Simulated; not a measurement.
# Ga on the Li site in LiF: how the atoms around it move

Ga on the Li site in LiF, a crystal with space group Fm3̄m: charge state −1, in a supercell of 54 atoms whose total spin moment was set to 1 μB. The atoms were relaxed with PBEsol.

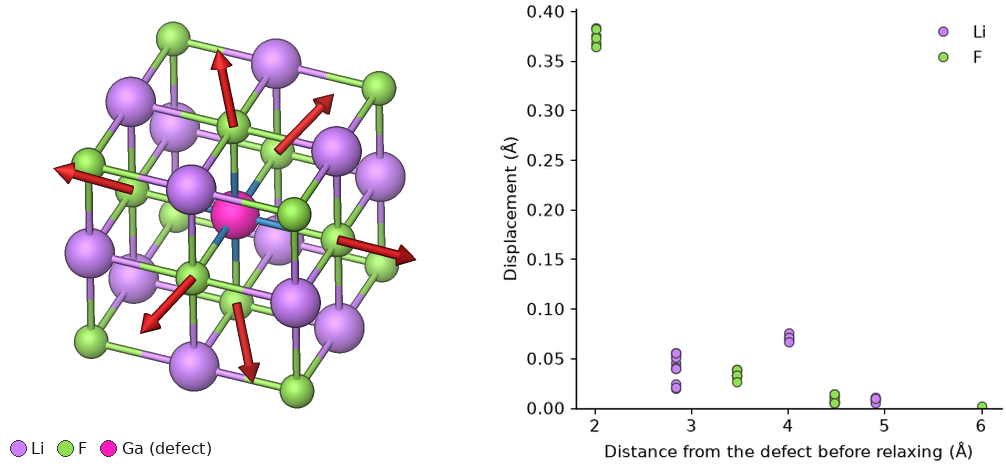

Left: the surroundings of the defect before relaxing, with arrows 4 times as long as the displacements. Right: how far each other atom moves.

The nearest neighbours of the Ga atom are six F. Their distance from it grows from 2.00 to 2.33 Å on average. The largest displacement of another atom is 0.38 Å; beyond 4.2 Å, half the shortest distance between a defect and its periodic image, no atom moves by more than 0.02 Å.

Cost of the run (relaxation of atoms, PBEsol, spin-polarised, Li26GaF27, 54 atoms, charge -1, k-mesh 1×1×1, cutoff 420 eV): 63 s of wall time on 4 threads of Arm Neoverse V1, shared host.
